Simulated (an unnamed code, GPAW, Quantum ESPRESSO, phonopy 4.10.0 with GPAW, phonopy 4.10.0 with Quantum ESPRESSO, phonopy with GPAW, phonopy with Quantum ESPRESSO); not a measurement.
## Be (Im-3m): bases and programs for finite displacements

Aim: the phonons of Be (Im-3m) from the forces of several programs and bases.

Calculated with Quantum ESPRESSO 7.5; DFT LDA, plane waves, GBRV ultrasoft pseudopotentials (first level).

This is not the structure that Be takes at ambient pressure and room temperature (hexagonal, No. 194); it is a model or a phase of other conditions.

**1. Starting point**

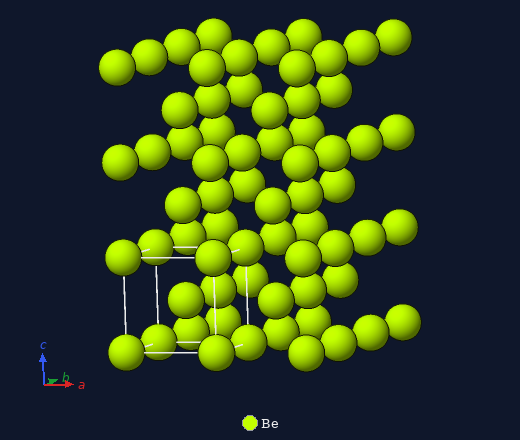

Start, viewed slightly off an axis; beryllium green. 2×3×3 cells are drawn. This picture shows the conventional cell, with its axes. Some periodic images of atoms are drawn too.

**2. A probe with smearing**

A cheap run with smearing and empty bands tells whether the crystal has a gap, which sets the smearing width and the k meshes later on.

This step: DFT LDA, scalar-relativistic, plane waves, PAW; PAW set soft_1 (unnamed code).

The input, input.yaml:

```yaml
crystal:
  lattice:
    - [1.25312095, 1.25312095, 1.25312095]
    - [-1.25312095, 1.25312095, 1.25312095]
    - [-1.25312095, -1.25312095, 1.25312095]
  atoms:
    - { symbol: Be, position: [0.0, 0.0, 0.0] }
kpoints:
  mp_grid: { grid: [10, 10, 10] }
hamiltonian:
  xc: lda
  pseudopotentials: { kind: paw, paw: { folder: soft_1 }, xc_functional: pbe }
scf:
  occupations: { method: gaussian, width: 0.1 }
output:
  forces: true
  stress: true
  eigenvalues: true
```

Started as:

```
dft run input.yaml --threads 4 --pin off --max-ram 9216MiB --backend cpu --events-out ev --progress --plain --runs-dir out
```

Numbers of over 12 decimals in the logs are rounded to 6 here.

The log of the run:

```text
Engine: dft, aarch64-unknown-linux-gnu
Pseudopotentials: kind: paw
Pseudopotential: Be, paw, valence charge 2, recommended cutoff 420 eV (normal), soft_1/Be.paw
Functional definition: SPW92
  exchange = slater_x
  correlation = pw_c
Crystal: 1 atoms, lattice volume = 7.871 Å³
Basis set: ecut = 420 eV, 141 PW (Γ)
Bands: 5, of which v1, the nominal top of the filled ones, is band 1 counted from 1 (0 counted from 0)
Symmetry: 48 space group operations
Space group: Im-3m (ITA 229), of the structure as read, at distance tolerance 2.0e-5 Å
k-points: 47 of 1000
Non-local potential: Be, projectors of the file, l = 0: 2, l = 1: 2, l = 2: 1
PAW form: soft (Blöchl's): semilocal exchange-correlation on the pseudo side does not see the compensation charge
PAW frozen core: Be, regenerated for the run's functional, and the local potential with it (the file was generated under x = pbe(κ = 0.804, μ = 0.219515), c = pbe(β = 0.066725))
[...]
E_vxc        = -20.882748  (∫ρ·V_xc dr)
  E_paw        = -54.530202  (= ΣΔE_a)
  E_vpaw       = -1.641005  (= ΣTr[D̂ρ^β])
  E_aug_tail   = -0.000001  (compensation charges beyond the density's cutoff)
  E_ewald      = -41.818526
  E_core_change = 0.030287  (= ΣΔE_core)
  E_smearing   = -0.000609  (= −TS)
  E_closure    = 0.000000  (closes the sum)
  Σ components = -88.121729   (vs F -88.121729, Δ=0.00e0)
--- Forces (eV/Å), atoms counted from 1 ---
  atom   1  Be    -0.00000000     0.00000000    -0.00000000
  max |Σ_I F_I| component: 1.41e-33 eV/Å
--- Stress (GPa, compression-positive) ---
       -6.483536       0.000000       0.000000
       -0.000000      -6.483536      -0.000000
        0.000000      -0.000000      -6.483536
  P = ⅓ Tr σ = -6.4835 GPa (-64.835 kbar)
--- Band table (eV; the first three rows and the last of 47) ---
  k-point 0: bands = ["-3.2612", "27.7985", "27.7985", "27.7985", "39.5455"]
  k-point 1: bands = ["-2.9160", "26.1280", "26.5915", "27.4155", "36.3123"]
  k-point 2: bands = ["-1.8801", "21.5684", "24.3830", "26.4129", "33.5174"]
  k-point 46: bands = ["12.6846", "12.6846", "12.6846", "18.7634", "18.7634"]
[key lines of the parts left out:]
SCF converged after 5 iterations
Free energy (F): -88.121729 eV
Fermi energy:    8.651656 eV
```

The job ended after 0.22 s (4 threads of Arm Neoverse V1, shared host; peak memory 0.22 GiB; 0.45 s of CPU time).

Numbers from this step:

| Quantity | Value |
| --- | --- |
| pressure | -6.484 GPa |
| volume per atom | 7.871 Å³ |
| gap on the k-mesh | 0 eV |

No gap opens on this mesh, so smearing is kept; the start stands at -6.5 GPa.

**3. The level's own cell, Quantum ESPRESSO LDA**

A level has its own equilibrium cell, which is sought here; levels that aren't relaxed below take the first one's cell. Plane waves with GBRV ultrasoft potentials: the basis doesn't move with the atoms and converges with the cutoff.

This step: DFT LDA, plane waves, GBRV ultrasoft pseudopotentials (Quantum ESPRESSO 7.5).

The input, relax.py:

```python
import os
import numpy as np
from ase.io import read, write
from ase.calculators.espresso import Espresso, EspressoProfile
from ase.constraints import FixSymmetry
from ase.optimize import BFGS
from ase.filters import FrechetCellFilter

def calculator(label):
    return Espresso(profile=EspressoProfile(command='mpirun -n 4 pw.x -nk 4', pseudo_dir=os.path.abspath('pseudo')), directory=label,
                    pseudopotentials={'Be': 'Be.upf'}, kpts=(24, 24, 24),
                    input_data=dict(ecutwfc=61.0, ecutrho=366.0, occupations='smearing', smearing='fd', degauss=0.00735, conv_thr=1e-10,
                                    mixing_beta=0.7, electron_maxstep=200, tprnfor=True, tstress=True))

atoms = read('POSCAR')
atoms.set_constraint(FixSymmetry(atoms, symprec=1e-3))
atoms.calc = calculator('relax')
opt = BFGS(FrechetCellFilter(atoms), trajectory='relax.traj')
if not opt.run(fmax=0.002, steps=80):
    raise RuntimeError('relaxation not converged')
print('cell', atoms.cell.cellpar().round(4), 'volume per atom', round(atoms.get_volume() / len(atoms), 4))
```

The input, POSCAR:

```
Be
 1.0000000000000000
     1.2531209500000000    1.2531209500000000    1.2531209500000000
    -1.2531209500000000    1.2531209500000000    1.2531209500000000
    -1.2531209500000000   -1.2531209500000000    1.2531209500000000
 Be 
   1
Direct
  0.0000000000000000  0.0000000000000000  0.0000000000000000
```

Started as:

```
python relax.py
```

The log of the run:

```text
[clock times left out]
Step          Energy          fmax
BFGS:    0     -380.780561        0.308223
BFGS:    1     -380.784128        0.231694
BFGS:    2     -380.788574        0.008792
BFGS:    3     -380.788581        0.000240
cell [  2.1334   2.1334   2.1334  70.5288 109.4712  70.5288] volume per atom 7.4743
```

The steps of the relaxation:

| step | energy less that of the first step (eV) | volume (Å³) |
| --- | --- | --- |
| 1 | 0.0000 | 7.87 |
| 2 | -0.0036 | 7.77 |
| 3 | -0.0080 | 7.46 |
| 4 | -0.0080 | 7.47 |

```csv
"conventional cell, symmetrised",before,after,change
a (Å),2.506,2.463,-1.7 %
b (Å),2.506,2.463,-1.7 %
c (Å),2.506,2.463,-1.7 %
volume (Å³/atom),7.87,7.47,-5.0 %
```

Final coordinates:

```cif
data_structure
_symmetry_space_group_name_H-M 'P 1'
_symmetry_Int_Tables_number 1
_cell_length_a 2.1334
_cell_length_b 2.1334
_cell_length_c 2.1334
_cell_angle_alpha 70.529
_cell_angle_beta 109.471
_cell_angle_gamma 70.529
_cell_volume 7.47
loop_
_atom_site_label
_atom_site_type_symbol
_atom_site_fract_x
_atom_site_fract_y
_atom_site_fract_z
_atom_site_occupancy
Be1 Be 0.00000 0.00000 0.00000 1
```

Numbers from this step:

* volume per atom: 7.474 Å³

The cutoff is raised for this step, since the stress converges more slowly than the forces and a low one would shrink the cell.

**4. Displaced cells, Quantum ESPRESSO LDA (own cell)**

Moving one atom of a 3×3×3 supercell by 0.03 Å and reading all forces gives a row of force constants; symmetry keeps the number of cells small.

The input, forces.py:

```python
import os
import numpy as np
from ase.io import read, write
from ase.calculators.espresso import Espresso, EspressoProfile
from glob import glob

def calculator(label):
    return Espresso(profile=EspressoProfile(command='mpirun -n 4 pw.x -nk 4', pseudo_dir=os.path.abspath('pseudo')), directory=label,
                    pseudopotentials={'Be': 'Be.upf'}, kpts=(7, 7, 7),
                    input_data=dict(ecutwfc=45.0, ecutrho=270.0, occupations='smearing', smearing='fd', degauss=0.00735, conv_thr=1e-10,
                                    mixing_beta=0.7, electron_maxstep=200, tprnfor=True, tstress=False))

forces = []
for name in sorted(glob('POSCAR-*')):
    atoms = read(name, format='vasp')
    atoms.calc = calculator(name.replace('POSCAR', 'disp'))
    forces.append(atoms.get_forces())
    print(name, 'energy', round(atoms.get_potential_energy(), 6), 'eV  largest force', round(float(abs(forces[-1]).max()), 5), 'eV/A', flush=True)
np.save('forces.npy', np.array(forces))
```

The input, POSCAR:

```
Be
 1.0000000000000000
     1.2316940000000010    1.2316940000000001    1.2316940000000007
    -1.2316940000000005    1.2316940000000005    1.2316940000000003
    -1.2316940000000005   -1.2316940000000003    1.2316940000000005
 Be 
   1
Direct
  0.0000000000000000  0.0000000000000000 -0.0000000000000000
```

The input, displace.py:

```python
import phonopy
from phonopy.interface.calculator import read_crystal_structure, write_supercells_with_displacements

cell, info = read_crystal_structure('POSCAR', interface_mode='vasp')
ph = phonopy.Phonopy(cell, supercell_matrix=[3, 3, 3], primitive_matrix='P')
ph.generate_displacements(distance=0.03)
write_supercells_with_displacements('vasp', ph.supercell, ph.supercells_with_displacements)
ph.save('phonopy_disp.yaml')
print(len(ph.supercells_with_displacements), 'displaced supercells of', len(ph.supercell), 'atoms')
```

Started as:

```
python displace.py
python forces.py
```

The log of the run:

```text
POSCAR-001 energy -10281.320013 eV  largest force 0.15477 eV/A
```

The largest force component is 0.15 eV/Å. The forces are taken at 45 Ry, well under the cutoff of the relaxation, so they carry a larger basis error.

**5. Force constants by phonopy, Quantum ESPRESSO LDA (own cell)**

Forces over shifts give the constants, symmetry fills in the rest, and the drift of the forces is removed so that the acoustic modes vanish at Γ. Only wavevectors that fit the supercell are exact.

The input, phonons.py:

```python
import numpy as np
import phonopy

ph = phonopy.load('phonopy_disp.yaml', produce_fc=False, is_nac=False)
f = np.load('forces.npy')
ph.forces = f - f.mean(axis=1, keepdims=True)
ph.produce_force_constants()
ph.symmetrize_force_constants()
ph.run_mesh([3, 3, 3], is_gamma_center=True)
for q, w, x in zip(ph.mesh.qpoints, ph.mesh.weights, ph.mesh.frequencies):
    print('q', np.round(q, 4), 'weight', w, 'THz', np.round(x, 3))
ph.run_mesh([15, 15, 15], is_gamma_center=True)
ph.run_thermal_properties(temperatures=[100, 300], cutoff_frequency=0.05)
for t, F, S, C in zip(*ph.thermal_properties.thermal_properties):
    print(f'T {t:.0f} K  F {F:.3f} kJ/mol  S {S:.3f} J/K/mol  Cv {C:.3f} J/K/mol')
```

Started as:

```
python phonons.py
```

The log of the run:

```text
q [0. 0. 0.] weight 1 THz [-0. -0.  0.]
q [0.3333 0.     0.    ] weight 12 THz [ 1.83  16.338 17.971]
q [-0.3333  0.3333  0.    ] weight 8 THz [13.06  17.728 17.728]
q [0.3333 0.3333 0.3333] weight 6 THz [18.317 18.317 18.666]
T 100 K  F 8.821 kJ/mol  S 1.310 J/K/mol  Cv 2.889 J/K/mol
T 300 K  F 7.692 kJ/mol  S 10.725 J/K/mol  Cv 15.735 J/K/mol
```

Worked out from the results:

```yaml
share_of_modes_beyond_3i_cm_minus1_on_the_dense_interpolated_mesh: 0.0013
lowest_frequency_on_the_path: -11.56 cm⁻¹
lowest_mode_on_the_q_mesh_acoustic_ones_at_the_zone_centre_apart: 61.03 cm⁻¹
```

Frequencies (cm⁻¹) at each irreducible wavevector; negative means imaginary. Frequencies by wavevector:

```
       q (fractions)  star  mode 1  mode 2  mode 3
               0 0 0     1       0       0       0
          0.3333 0 0    12   61.03     545   599.5
    -0.3333 0.3333 0     8   435.6   591.4   591.4
0.3333 0.3333 0.3333     6     611     611   622.6
```

Phonopy, no LO-TO term. The phonon branches at the labelled points (cm⁻¹):

```csv
point,branch 1,branch 2,branch 3
Γ,0,0,0
H,676,676,676
N,86,647,652
Γ,0,0,0
P,501,501,501
H,676,676,676
jump to P,501,501,501
N,86,647,652
```

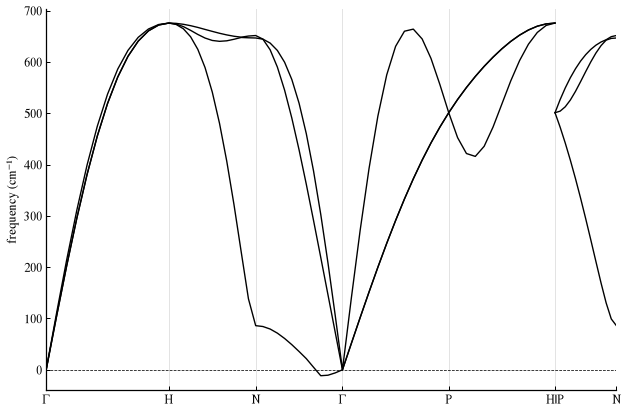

Phonon branches along the path.

The thermal lines of the log leave the imaginary modes out and are not taken as results.

The lowest mode on the 3×3×3 mesh, acoustic ones at Γ apart, lies at 61 cm⁻¹. Between the solved points the interpolation dips to 12i cm⁻¹, which a larger supercell would have to confirm.

**6. Displaced cells, GPAW LDA**

A uniform real-space grid takes the place of plane waves; its spacing sets the accuracy.

This step: DFT LDA, scalar-relativistic, real-space grid, GPAW PAW setups (GPAW 26.7.0).

The input, forces.py:

```python
import os
import numpy as np
from ase.io import read, write
from gpaw import GPAW, FermiDirac
from glob import glob
from ase.parallel import parprint, world

def calculator(label):
    return GPAW(mode='fd', h=0.14, xc='LDA', kpts={'size': (7, 7, 7), 'gamma': True}, occupations=FermiDirac(0.1),
                convergence={'forces': 1e-4, 'density': 1e-6}, maxiter=200, txt=label + '.txt')

forces = []
for name in sorted(glob('POSCAR-*')):
    atoms = read(name, format='vasp')
    atoms.calc = calculator(name.replace('POSCAR', 'disp'))
    forces.append(atoms.get_forces())
    parprint(name, 'energy', round(atoms.get_potential_energy(), 6), 'eV  largest force', round(float(abs(forces[-1]).max()), 5), 'eV/A', flush=True)
if world.rank == 0:
    np.save('forces.npy', np.array(forces))
```

POSCAR is that of step 4.

displace.py is that of step 4.

Started as:

```
python displace.py
mpirun -n 4 gpaw python forces.py
```

The log of the run:

```text
POSCAR-001 energy -110.665171 eV  largest force 0.15793 eV/A
```

Worked out from the results:

| Item | Value |
| --- | --- |
| net force left over, by displaced cell | 0.00202 eV/Å |

The largest force component is 0.16 eV/Å.

**7. From forces to phonons, GPAW LDA**

phonons.py is that of step 5.

Started as:

```
python phonons.py
```

The log of the run:

```text
q [0. 0. 0.] weight 1 THz [-0. -0. -0.]
q [0.3333 0.     0.    ] weight 12 THz [ 2.483 16.446 18.205]
q [-0.3333  0.3333  0.    ] weight 8 THz [13.199 17.901 17.901]
q [0.3333 0.3333 0.3333] weight 6 THz [18.412 18.412 18.86 ]
T 100 K  F 8.921 kJ/mol  S 1.303 J/K/mol  Cv 2.821 J/K/mol
T 300 K  F 7.806 kJ/mol  S 10.616 J/K/mol  Cv 15.658 J/K/mol
```

Worked out from the results:

```
share of modes beyond 3i cm⁻¹ on the dense interpolated mesh       : 0
lowest frequency on the path                                       : 0 cm⁻¹
lowest mode on the q mesh (acoustic ones at the zone centre apart) : 82.82 cm⁻¹
```

Frequencies (cm⁻¹) at each irreducible wavevector; negative means imaginary. Frequencies by wavevector:

```
       q (fractions)  star  mode 1  mode 2  mode 3
               0 0 0     1       0       0       0
          0.3333 0 0    12   82.82   548.6   607.3
    -0.3333 0.3333 0     8   440.3   597.1   597.1
0.3333 0.3333 0.3333     6   614.1   614.1   629.1
```

Phonopy, no LO-TO term. The phonon branches at the labelled points (cm⁻¹):

| point | branch 1 | branch 2 | branch 3 |
| --- | --- | --- | --- |
| Γ | 0 | 0 | 0 |
| H | 678 | 678 | 678 |
| N | 106 | 655 | 656 |
| Γ | 0 | 0 | 0 |
| P | 506 | 506 | 506 |
| H | 678 | 678 | 678 |
| jump to P | 506 | 506 | 506 |
| N | 106 | 655 | 656 |

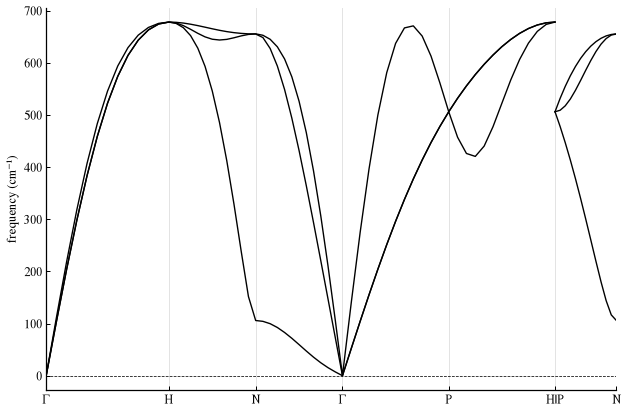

Phonon branches along the path.

The highest mode goes from 675.8 cm⁻¹ in the first level to 678.1 cm⁻¹ in the same cell.

**8. The two compared: Quantum ESPRESSO LDA GBRV ultrasoft 45 (own cell) and GPAW LDA h 0.14**

Modes are matched by rank at each shared wavevector, so modes of unlike symmetry can be paired where their order differs.

Worked out from the results:

```
root-mean-square difference             : 8.81 cm⁻¹
largest difference                      : 21.79 cm⁻¹
root-mean-square difference on the path : 7.7 cm⁻¹
largest difference on the path          : 36.4 cm⁻¹
```

Mode numbers are those of the first run; the acoustic modes at Γ are left out. Frequencies side by side, by row:

| q (reciprocal lattice) | mode | Quantum ESPRESSO LDA GBRV ultrasoft 45 (own cell) (cm⁻¹) | GPAW LDA h 0.14 (cm⁻¹) |
| --- | --- | --- | --- |
| 0.3333 0 0 | 1 | 61.03 | 82.82 |
| 0.3333 0 0 | 2 | 545 | 548.6 |
| 0.3333 0 0 | 3 | 599.5 | 607.3 |
| -0.3333 0.3333 0 | 1 | 435.6 | 440.3 |
| -0.3333 0.3333 0 | 2 | 591.4 | 597.1 |
| -0.3333 0.3333 0 | 3 | 591.4 | 597.1 |
| 0.3333 0.3333 0.3333 | 1 | 611 | 614.1 |
| 0.3333 0.3333 0.3333 | 2 | 611 | 614.1 |
| 0.3333 0.3333 0.3333 | 3 | 622.6 | 629.1 |

Lines: Quantum ESPRESSO LDA GBRV ultrasoft 45 (own cell). Phonon branches along the path, in cm⁻¹:

```
point  branch 1  branch 2  branch 3
    Γ         0         0         0
    H       676       676       676
    N        86       647       652
    Γ         0         0         0
    P       501       501       501
    H       676       676       676
    P       501       501       501
    N        86       647       652
```

The same for GPAW LDA h 0.14:

| point | branch 1 | branch 2 | branch 3 |
| --- | --- | --- | --- |
| Γ | 0 | 0 | 0 |
| H | 678 | 678 | 678 |
| N | 106 | 655 | 656 |
| Γ | 0 | 0 | 0 |
| P | 506 | 506 | 506 |
| H | 678 | 678 | 678 |
| P | 506 | 506 | 506 |
| N | 106 | 655 | 656 |

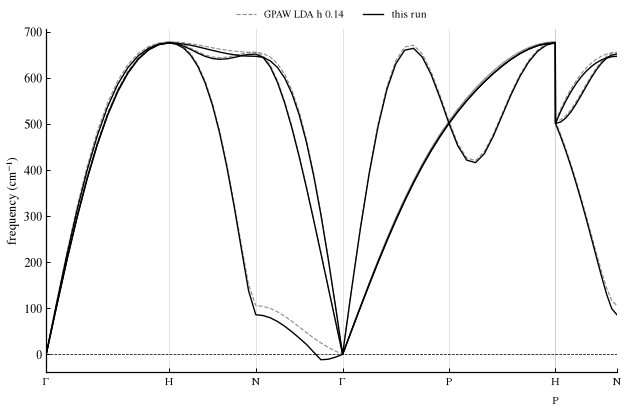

Phonon branches along the path; dashed: GPAW LDA h 0.14.

Differences on the mesh leave out the acoustic modes at Γ and count each listed wavevector once.

The largest difference on the solved modes is 21.8 cm⁻¹, 3.2 % of the first level's highest frequency, between 61 and 83 cm⁻¹ as paired by rank; along the path, away from Γ and branch by branch, the interpolated bands part by up to 36 cm⁻¹.

**9. Displaced cells, GPAW LDA dzp**

Atomic orbitals (dzp) on a grid make a smaller and less complete basis than plane waves.

This step: DFT LDA, scalar-relativistic, numerical atomic orbitals (dzp), GPAW PAW setups (GPAW 26.7.0).

Changes to forces.py since step 6:

```diff
@@ -8,4 +8,4 @@
 def calculator(label):
-    return GPAW(mode='fd', h=0.14, xc='LDA', kpts={'size': (7, 7, 7), 'gamma': True}, occupations=FermiDirac(0.1),
-                convergence={'forces': 1e-4, 'density': 1e-6}, maxiter=200, txt=label + '.txt')
+    return GPAW(mode='lcao', basis='dzp', h=0.14, xc='LDA', kpts={'size': (7, 7, 7), 'gamma': True},
+                occupations=FermiDirac(0.1), convergence={'density': 1e-7}, maxiter=200, txt=label + '.txt')
```

POSCAR is that of step 6.

displace.py is that of step 6.

Started as:

```
python displace.py
mpirun -n 4 gpaw python forces.py
```

The log of the run:

```text
POSCAR-001 energy -93.825266 eV  largest force 0.17286 eV/A
```

Numbers from this step:

```
net force left over, by displaced cell : 0.00113 eV/Å
```

The largest force component is 0.17 eV/Å.

(Continued in part 2 of 2.)

[Host names and launcher messages were left out of these logs when they were recorded.]

[Logs are printed without paths, hosts, clocks, repeated set-up lines and the standing remarks that a program may print on its own settings, such as how far it seeks lower states.]

[Hosts, paths, dates, database ids (printed as entryN), source tags and the programs' standing remarks are cut or masked in the printed files.]
